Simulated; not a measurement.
# Ge$_{4}$F: geometry relaxation (part 1 of 2)

The run: geometry relaxation of Ge$_{4}$F (slab, 5 atoms in the cell). Method and program: DFT PBE, scalar-relativistic, plane waves, PAW, PAW set soft_1, no spin polarisation.

The structure derives from an entry of the Crystallography Open Database. The input holds or restrains some coordinates. Forces given for the steps count only the free coordinates.

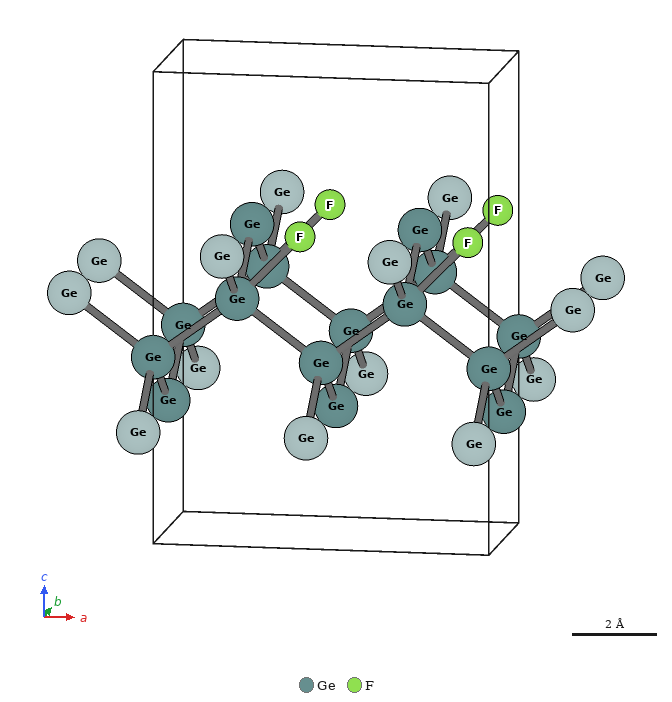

*The structure as given in the input (ball-and-stick view of the 2 × 1 repeat of the cell, with the vacuum cut short, seen slightly off an axis; neighbours outside the cell are drawn fainter). An atom can appear more than once, as a periodic image.*

Input file
```yaml
crystal:
  lattice:
    - [4.0740542166, 0.0, 0.0]
    - [0.0, 4.0740542166, 0.0]
    - [0.0, 0.0, 19.855756853]
  atoms:
    - { symbol: Ge, position: [0.0, 0.5, 0.2014529101] }
    - { symbol: Ge, position: [0.0, 0.0, 0.2739958855] }
    - { symbol: Ge, position: [0.5, 0.0, 0.3493666166] }
    - { symbol: Ge, position: [0.5, 0.5, 0.4208228835] }
    - { symbol: F, position: [0.875, 1.0, 0.4277674512] }
basis:
  ecutwfc: 420
kpoints:
  mp_grid: { grid: [7, 7, 1] }
hamiltonian:
  xc: pbe
  pseudopotentials: { kind: paw, paw: { folder: soft_1 } }
scf:
  occupations: { method: gaussian, width: 0.1 }
output:
  forces: true
  eigenvalues: true
relax:
  adjacent_minimum: "off"
  f_tol: 0.025
  max_steps: 16
  constraints: [{ sites: [0, 1, 2, 3] }, { sites: [4], fix: xy }]
efield:
  axis: 3
  dipole_correction: true
  ramp_width: 0.04
```

Machine: 2 threads of Intel Xeon (Sapphire Rapids), 64 GiB of memory available, shared host.

Launch command:
```bash
dft run input.yaml --threads 2 --pin off --max-ram 6144MiB --backend cpu --events-out ev --progress --plain --runs-dir out
```

The program's output
```
Engine: dft, x86_64-unknown-linux-gnu
Pseudopotentials: kind: paw
Pseudopotential: Ge, paw, valence charge 14, recommended cutoff 420 eV (normal), [file]
Pseudopotential: F, paw, valence charge 7, recommended cutoff 420 eV (normal), [file]
Functional definition: PBE
  parameter kappa = 0.804
  parameter beta = 0.06672455060314922
  exchange = pbe_x(kappa = kappa, mu = beta*pi^2/3)
  correlation = pbe_c(beta = beta)
Crystal: 5 atoms, lattice volume = 329.564 Å³
Basis set: ecut = 420 eV, 6467 PW (Γ), exchange–correlation on 60×60×270 points (8 copies of the dense FFT grid, shifted against one another)
Bands: 38, of which v1, the nominal top of the filled ones, is band 32 counted from 1 (31 counted from 0)
Symmetry: 2 space group operations
Space group: Pm (ITA 6), of the structure as read, at distance tolerance 6.9e-5 Å
k-points: 16 of 49 (time reversal used)
Non-local potential: Ge, projectors of the file, l = 0: 2, l = 1: 2, l = 2: 3, l = 3: 1
Non-local potential: F, projectors of the file, l = 0: 2, l = 1: 2, l = 2: 1
PAW form: soft (Blöchl's): semilocal exchange-correlation on the pseudo side does not see the compensation charge
PAW one-centre angular grid: Ge, 590 points (default); XC on 64 Gauss nodes
PAW one-centre angular grid: F, 110 points (default); XC on 64 Gauss nodes
Initial density: superposition of atomic densities (neutral atoms: chi_scale 0, normalization atom)
Initial wavefunctions: pseudopotential atomic-orbital guess
Functional: x = pbe(κ = 0.804, μ = 0.2195149727645171), c = pbe(β = 0.06672455060314922)
SCF iter   1: F=—  HF=-17986.334911 eV  |F-HF|=—  |Δ(HF+E_count)|=         —  Δρ=3.63e-2  dr2=6.54e0  ethr=3.10e-3  p=0.000 e·Å  D=2.50e-7 V/Å  ΔV_dip=-0.00 eV  dr2_dipole=5.65e-1  V_vac-E_F(+/−)=5.98/5.98 eV  ⟨swp⟩=7.0  Hψ=2498  notcnv=0
efield: sawtooth ramp at fractional position 0.7946 (placed from the atoms, in the widest stretch of the axis that holds none; the zero of the levels goes with the place), width 0.0400; the density the first Hamiltonian is built on has a dipole p = 0.000 e·Å; the dipole correction subtracts the counter field D = 2.50e-7 V/Å, which shifts the + side's vacuum level by -0.00 eV against the − side's; the planar-averaged density in the ramp window peaks in size at 1.1e-6 e/Å³
preconditioner: auto → LDOS  [metal: Δε(μ)=0.051 eV  Ē_g=20.875 eV  σ=0.100 eV  W_gap=0.28  n_scr=48 (ndim 8)  ℏωp=16.2 eV  f_vac=0.610  D(μ)=4.82/eV (n_scr^D=22)  β→1.0]
SCF iter   2: F=—  HF=-17985.026648 eV  |F-HF|=—  |Δ(HF+E_count)|=    1.31e0  Δρ=1.24e-2  dr2=6.00e-1  ethr=3.10e-3  p=0.005 e·Å  D=2.75e-3 V/Å  ΔV_dip=-0.05 eV  dr2_dipole=8.43e-2  V_vac-E_F(+/−)=5.46/5.51 eV  ⟨swp⟩=3.0  Hψ=1036  notcnv=0  defer=26
SCF iter   3: F=—  HF=-17984.991713 eV  |F-HF|=—  |Δ(HF+E_count)|=   3.49e-2  Δρ=6.53e-3  dr2=1.50e-1  ethr=9.52e-4  p=-0.043 e·Å  D=-2.34e-2 V/Å  ΔV_dip=0.46 eV  dr2_dipole=1.10e-2  V_vac-E_F(+/−)=5.52/5.05 eV  ⟨swp⟩=2.9  Hψ=1021  notcnv=0  defer=25
SCF iter   4: F=—  HF=-17984.968678 eV  |F-HF|=—  |Δ(HF+E_count)|=   2.30e-2  Δρ=2.16e-3  dr2=2.70e-2  ethr=2.38e-4  p=-0.054 e·Å  D=-2.96e-2 V/Å  ΔV_dip=0.59 eV  dr2_dipole=3.15e-5  V_vac-E_F(+/−)=5.48/4.89 eV  ⟨swp⟩=2.2  Hψ=1100  notcnv=0  defer=25
SCF iter   5: F=—  HF=-17984.963480 eV  |F-HF|=—  |Δ(HF+E_count)|=   5.20e-3  Δρ=9.36e-4  dr2=5.87e-3  ethr=4.28e-5  p=-0.061 e·Å  D=-3.32e-2 V/Å  ΔV_dip=0.66 eV  dr2_dipole=4.32e-4  V_vac-E_F(+/−)=5.46/4.80 eV  ⟨swp⟩=2.2  Hψ=1217  notcnv=0  defer=25
SCF iter   6: F=—  HF=-17984.962546 eV  |F-HF|=—  |Δ(HF+E_count)|=   9.33e-4  Δρ=2.46e-4  dr2=3.85e-4  ethr=9.32e-6  p=-0.067 e·Å  D=-3.66e-2 V/Å  ΔV_dip=0.73 eV  dr2_dipole=4.63e-5  V_vac-E_F(+/−)=5.46/4.74 eV  ⟨swp⟩=2.0  Hψ=1012  notcnv=0  defer=25
SCF iter   7: F=—  HF=-17984.962576 eV  |F-HF|=—  |Δ(HF+E_count)|=   2.92e-5  Δρ=7.85e-5  dr2=3.08e-5  ethr=6.11e-7  p=-0.068 e·Å  D=-3.75e-2 V/Å  ΔV_dip=0.74 eV  dr2_dipole=3.45e-6  V_vac-E_F(+/−)=5.46/4.71 eV  ⟨swp⟩=2.0  Hψ=1008  notcnv=0  defer=25
SCF iter   8: F=-17984.962588 eV  HF=-17984.962593 eV  |F-HF|=4.37e-6  |Δ(HF+E_count)|=   1.70e-5  Δρ=2.85e-5  dr2=7.94e-6  ethr=2.48e-8  p=-0.068 e·Å  D=-3.76e-2 V/Å  ΔV_dip=0.75 eV  dr2_dipole=1.99e-6  V_vac-E_F(+/−)=5.46/4.71 eV  ⟨swp⟩=13.3  Hψ=2947  notcnv=0
SCF 1 converged in 8 iterations: F = -17984.962588 eV  dr2 = 7.94e-6
  greatest PAW one-centre occupation: 0.998 electrons in one spin orbital (limit 2), on the Ge atom at site 2 (counted from 0), in its partial waves of l = 2
relax step   1: F+E_penalty+E_count = -17984.96258834 eV  Δ(F+E_penalty+E_count) = +0.000e0 eV  max|allowed force component| = 3.569e-1 eV/Å  Δτ_max = 0.0000 Å  (8 SCF iters, dr2 threshold 1.56e-5 eV, accepted)
Initial density: handed on by an earlier stage of this run
Initial wavefunctions: those handed on with the density
iter 1 solved again at ethr=1.75e-5 eV; its pass at ethr=3.10e-3 eV (dr2=1.10e-2 eV) is discarded
SCF iter   1: F=—  HF=-17984.982898 eV  |F-HF|=—  |Δ(HF+E_count)|=         —  Δρ=1.77e-3  dr2=1.14e-2  ethr=1.75e-5  p=-0.068 e·Å  D=-3.76e-2 V/Å  ΔV_dip=0.75 eV  dr2_dipole=1.85e-3  V_vac-E_F(+/−)=5.48/4.73 eV  ⟨swp⟩=2.0  Hψ=1725  notcnv=0  defer=26
efield: sawtooth ramp at fractional position 0.7946 (handed on by an earlier solve), width 0.0400; the density the first Hamiltonian is built on has a dipole p = -0.068 e·Å; the dipole correction subtracts the counter field D = -3.76e-2 V/Å, which shifts the + side's vacuum level by +0.75 eV against the − side's; the planar-averaged density in the ramp window peaks in size at 8.0e-7 e/Å³
preconditioner: auto → LDOS  [metal: Δε(μ)=0.065 eV  Ē_g=20.616 eV  σ=0.100 eV  W_gap=0.35  n_scr=48 (ndim 8)  ℏωp=16.2 eV  f_vac=0.621  D(μ)=4.11/eV (n_scr^D=8)  β→1.0]
SCF iter   2: F=—  HF=-17984.980659 eV  |F-HF|=—  |Δ(HF+E_count)|=   2.24e-3  Δρ=6.11e-4  dr2=1.09e-3  ethr=1.75e-5  p=-0.075 e·Å  D=-4.13e-2 V/Å  ΔV_dip=0.82 eV  dr2_dipole=1.82e-5  V_vac-E_F(+/−)=5.55/4.73 eV  ⟨swp⟩=2.0  Hψ=763  notcnv=0  defer=26
SCF iter   3: F=—  HF=-17984.980510 eV  |F-HF|=—  |Δ(HF+E_count)|=   1.49e-4  Δρ=1.94e-4  dr2=1.85e-4  ethr=1.73e-6  p=-0.075 e·Å  D=-4.09e-2 V/Å  ΔV_dip=0.81 eV  dr2_dipole=1.05e-5  V_vac-E_F(+/−)=5.54/4.73 eV  ⟨swp⟩=2.0  Hψ=765  notcnv=0  defer=26
SCF iter   4: F=—  HF=-17984.980493 eV  |F-HF|=—  |Δ(HF+E_count)|=   1.74e-5  Δρ=7.49e-5  dr2=2.39e-5  ethr=2.94e-7  p=-0.075 e·Å  D=-4.12e-2 V/Å  ΔV_dip=0.82 eV  dr2_dipole=4.27e-7  V_vac-E_F(+/−)=5.55/4.73 eV  ⟨swp⟩=2.0  Hψ=1085  notcnv=0  defer=26
SCF iter   5: F=-17984.980486 eV  HF=-17984.980489 eV  |F-HF|=2.76e-6  |Δ(HF+E_count)|=   3.42e-6  Δρ=2.48e-5  dr2=3.18e-6  ethr=1.26e-8  p=-0.075 e·Å  D=-4.13e-2 V/Å  ΔV_dip=0.82 eV  dr2_dipole=1.27e-7  V_vac-E_F(+/−)=5.55/4.73 eV  ⟨swp⟩=11.9  Hψ=2989  notcnv=0
SCF 2 converged in 5 iterations: F = -17984.980486 eV  dr2 = 3.18e-6
relax step   2: F+E_penalty+E_count = -17984.98048649 eV  Δ(F+E_penalty+E_count) = -1.790e-2 eV  max|allowed force component| = 2.264e-1 eV/Å  Δτ_max = 0.0616 Å  (5 SCF iters, dr2 threshold 7.96e-6 eV, accepted)
SCF iter   1: F=—  HF=-17985.003019 eV  |F-HF|=—  |Δ(HF+E_count)|=         —  Δρ=3.29e-3  dr2=3.91e-2  ethr=6.37e-4  p=-0.075 e·Å  D=-4.13e-2 V/Å  ΔV_dip=0.82 eV  dr2_dipole=4.87e-3  V_vac-E_F(+/−)=5.58/4.76 eV  ⟨swp⟩=3.2  Hψ=1212  notcnv=0  defer=27
efield: sawtooth ramp at fractional position 0.7946 (handed on by an earlier solve), width 0.0400; the density the first Hamiltonian is built on has a dipole p = -0.075 e·Å; the dipole correction subtracts the counter field D = -4.13e-2 V/Å, which shifts the + side's vacuum level by +0.82 eV against the − side's; the planar-averaged density in the ramp window peaks in size at 1.2e-6 e/Å³
preconditioner: auto → LDOS  [metal: Δε(μ)=0.037 eV  Ē_g=20.577 eV  σ=0.100 eV  W_gap=0.20  n_scr=48 (ndim 8)  ℏωp=16.2 eV  f_vac=0.619  D(μ)=4.71/eV (n_scr^D=22)  β→1.0]
SCF iter   2: F=—  HF=-17984.994696 eV  |F-HF|=—  |Δ(HF+E_count)|=   8.32e-3  Δρ=1.21e-3  dr2=4.68e-3  ethr=6.20e-5  p=-0.087 e·Å  D=-4.78e-2 V/Å  ΔV_dip=0.95 eV  dr2_dipole=9.83e-6  V_vac-E_F(+/−)=5.71/4.76 eV  ⟨swp⟩=2.0  Hψ=915  notcnv=0  defer=27
SCF iter   3: F=—  HF=-17984.993891 eV  |F-HF|=—  |Δ(HF+E_count)|=   8.05e-4  Δρ=4.62e-4  dr2=1.01e-3  ethr=7.43e-6  p=-0.087 e·Å  D=-4.78e-2 V/Å  ΔV_dip=0.95 eV  dr2_dipole=1.47e-5  V_vac-E_F(+/−)=5.71/4.76 eV  ⟨swp⟩=2.0  Hψ=763  notcnv=0  defer=27
SCF iter   4: F=—  HF=-17984.993816 eV  |F-HF|=—  |Δ(HF+E_count)|=   7.54e-5  Δρ=2.34e-4  dr2=1.98e-4  ethr=1.60e-6  p=-0.088 e·Å  D=-4.85e-2 V/Å  ΔV_dip=0.96 eV  dr2_dipole=1.92e-7  V_vac-E_F(+/−)=5.72/4.76 eV  ⟨swp⟩=2.0  Hψ=1084  notcnv=0  defer=27
SCF iter   5: F=—  HF=-17984.993765 eV  |F-HF|=—  |Δ(HF+E_count)|=   5.10e-5  Δρ=8.50e-5  dr2=3.90e-5  ethr=3.14e-7  p=-0.089 e·Å  D=-4.89e-2 V/Å  ΔV_dip=0.97 eV  dr2_dipole=4.34e-6  V_vac-E_F(+/−)=5.73/4.76 eV  ⟨swp⟩=2.0  Hψ=1085  notcnv=0  defer=27
SCF iter   6: F=—  HF=-17984.993758 eV  |F-HF|=—  |Δ(HF+E_count)|=   6.35e-6  Δρ=2.89e-5  dr2=1.14e-5  ethr=6.20e-8  p=-0.089 e·Å  D=-4.90e-2 V/Å  ΔV_dip=0.97 eV  dr2_dipole=2.96e-6  V_vac-E_F(+/−)=5.73/4.76 eV  ⟨swp⟩=2.1  Hψ=1073  notcnv=0  defer=27
SCF iter   7: F=-17984.993757 eV  HF=-17984.993759 eV  |F-HF|=1.39e-6  |Δ(HF+E_count)|=   4.01e-7  Δρ=1.22e-5  dr2=1.17e-6  ethr=5.08e-9  p=-0.089 e·Å  D=-4.90e-2 V/Å  ΔV_dip=0.97 eV  dr2_dipole=2.58e-7  V_vac-E_F(+/−)=5.73/4.76 eV  ⟨swp⟩=10.2  Hψ=2442  notcnv=0
SCF 3 converged in 7 iterations: F = -17984.993757 eV  dr2 = 1.17e-6
  greatest PAW one-centre occupation: 0.998 electrons in one spin orbital (limit 2), on the Ge atom at site 3 (counted from 0), in its partial waves of l = 2
relax step   3: F+E_penalty+E_count = -17984.99375721 eV  Δ(F+E_penalty+E_count) = -1.327e-2 eV  max|allowed force component| = 9.739e-3 eV/Å  Δτ_max = 0.1156 Å  (7 SCF iters, dr2 threshold 3.20e-6 eV, accepted)
iter 1 solved again at ethr=1.87e-9 eV; its pass at ethr=3.10e-3 eV (dr2=1.18e-6 eV) is discarded
SCF iter   1: F=—  HF=-17984.993770 eV  |F-HF|=—  |Δ(HF+E_count)|=         —  Δρ=1.23e-5  dr2=1.17e-6  ethr=1.87e-9  p=-0.089 e·Å  D=-4.90e-2 V/Å  ΔV_dip=0.97 eV  dr2_dipole=2.58e-7  V_vac-E_F(+/−)=5.73/4.76 eV  ⟨swp⟩=1.0  Hψ=1600  notcnv=0
efield: sawtooth ramp at fractional position 0.7946 (handed on by an earlier solve), width 0.0400; the density the first Hamiltonian is built on has a dipole p = -0.089 e·Å; the dipole correction subtracts the counter field D = -4.90e-2 V/Å, which shifts the + side's vacuum level by +0.97 eV against the − side's; the planar-averaged density in the ramp window peaks in size at 1.3e-6 e/Å³
preconditioner: auto → LDOS  [metal: Δε(μ)=0.039 eV  Ē_g=20.574 eV  σ=0.100 eV  W_gap=0.21  n_scr=48 (ndim 8)  ℏωp=16.2 eV  f_vac=0.619  D(μ)=4.68/eV (n_scr^D=22)  β→1.0]
SCF iter   2: F=—  HF=-17984.993759 eV  |F-HF|=—  |Δ(HF+E_count)|=   1.16e-5  Δρ=1.01e-5  dr2=6.10e-7  ethr=1.86e-9  p=-0.089 e·Å  D=-4.90e-2 V/Å  ΔV_dip=0.97 eV  dr2_dipole=1.18e-7  V_vac-E_F(+/−)=5.73/4.76 eV  ⟨swp⟩=2.0  Hψ=1086  notcnv=0
SCF iter   3: F=—  HF=-17984.993758 eV  |F-HF|=—  |Δ(HF+E_count)|=   2.28e-7  Δρ=3.23e-6  dr2=2.11e-7  ethr=9.68e-10  p=-0.089 e·Å  D=-4.90e-2 V/Å  ΔV_dip=0.97 eV  dr2_dipole=6.71e-8  V_vac-E_F(+/−)=5.73/4.76 eV  ⟨swp⟩=2.0  Hψ=1085  notcnv=0
SCF iter   4: F=-17984.993758 eV  HF=-17984.993758 eV  |F-HF|=2.42e-8  |Δ(HF+E_count)|=   2.27e-8  Δρ=2.00e-6  dr2=3.31e-8  ethr=1.59e-10  p=-0.089 e·Å  D=-4.90e-2 V/Å  ΔV_dip=0.97 eV  dr2_dipole=7.18e-9  V_vac-E_F(+/−)=5.73/4.76 eV  ⟨swp⟩=6.0  Hψ=2058  notcnv=0
SCF 4 converged in 4 iterations: F = -17984.993758 eV  dr2 = 3.31e-8
relax step   4: F+E_penalty+E_count = -17984.99375844 eV  Δ(F+E_penalty+E_count) = -1.228e-6 eV  max|allowed force component| = 9.706e-3 eV/Å  Δτ_max = 0.0000 Å  (4 SCF iters, accepted)
```

Cost: the PBE relaxation behind this (5 atoms in its input) took 29 s (wall time) on 2 threads of Intel Xeon Platinum 8488C (Sapphire Rapids). The machine was shared with other jobs. The program was a development build.
